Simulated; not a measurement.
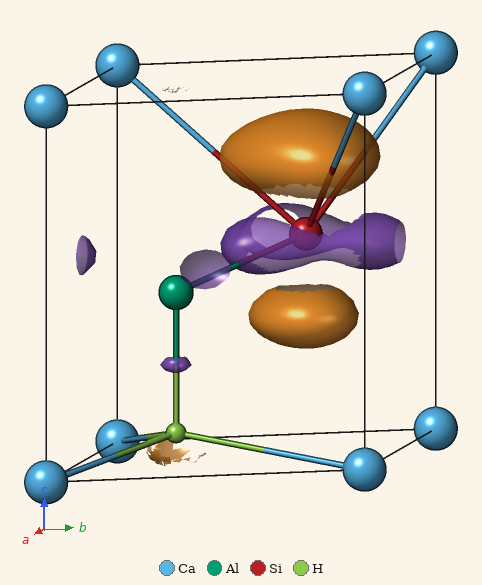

*CaAlSiH. Density of the crystal less the densities of its Ca sublattice and of the rest (Al, Si and H), each computed alone with the atoms in place (the rest with spin, the Ca sublattice without): orange surfaces at +0.04 and purple ones at −0.04 e/Å³, in the conventional cell seen slightly off an axis (the regions close to the nuclei are left out). Cores are masked to 1.0 Å (Ca), 0.8 Å (Al), 0.8 Å (Si) and 0.4 Å (H).*

Space group P3m1. The cell comes from a database of computed structures, not from a measurement.

The calculation used an electronic-structure code, DFT PBE, scalar-relativistic, plane waves, PAW.

Core electrons are frozen (PAW), so the fields are smoothed inside the atomic spheres.

Input

```
crystal:
  lattice:
    - [4.1432802295, 0.0, 0.0]
    - [-2.0716401148, 3.5881859337, 0.0]
    - [0.0, 0.0, 4.698226]
  atoms:
    - { symbol: Ca, position: [0.0, 0.0, 0.999921] }
    - { symbol: Al, position: [0.66666667, 0.33333333, 0.457112] }
    - { symbol: Si, position: [0.33333333, 0.66666667, 0.565892] }
    - { symbol: H, position: [0.66666667, 0.33333333, 0.083775] }
basis:
  ecutwfc: 500
  fft_grid_basis: typed
kpoints:
  mp_grid: { grid: [9, 9, 8] }
hamiltonian:
  xc: pbe
  pseudopotentials: { kind: paw }
scf:
  occupations: { method: gaussian, width: 0.05 }
output:
  forces: true
  stress: true
  eigenvalues: true
  bader: true
  write_density: true
  volumetric_format: npy
  elf: true
```

Launched as:

```sh
dft run input.yaml --threads 1 --pin off --max-ram 2560MiB --backend cpu --events-out ev --progress --plain --runs-dir out
```

The picture shows the conventional cell (a = 4.14 Å, b = 4.14 Å, c = 4.70 Å, α = 90.00°, β = 90.00°, γ = 120.00°).

> What does the difference density show?

Over the whole cell, outside the masked cores, the largest gain, 0.13 e/Å³, lies 1.0 Å from a silicon nucleus, and the largest loss, 0.07 e/Å³, lies 0.9 Å from a silicon nucleus and 1.6 Å from an aluminium one. About 0.5 e is rearranged for each Ca atom. By Bader's partition Ca carries +1.39 e, so it gives electrons to the rest.

> What is E(crystal) − E(Ca sublattice) − E(rest) for each Ca atom?

E(crystal) − E(Ca sublattice) − E(rest) is −4.4 eV for each Ca atom (negative: bound). The references are the frozen sublattices, not the elements, so this isn't a formation energy. A moment in a sublattice run without spin would make it less negative.

Time and hardware: 3 timed runs behind this took 8.3 s to 1.8 min of wall time each, on one thread of Arm Neoverse N1. The hosts were shared with other jobs. The program was a development build.
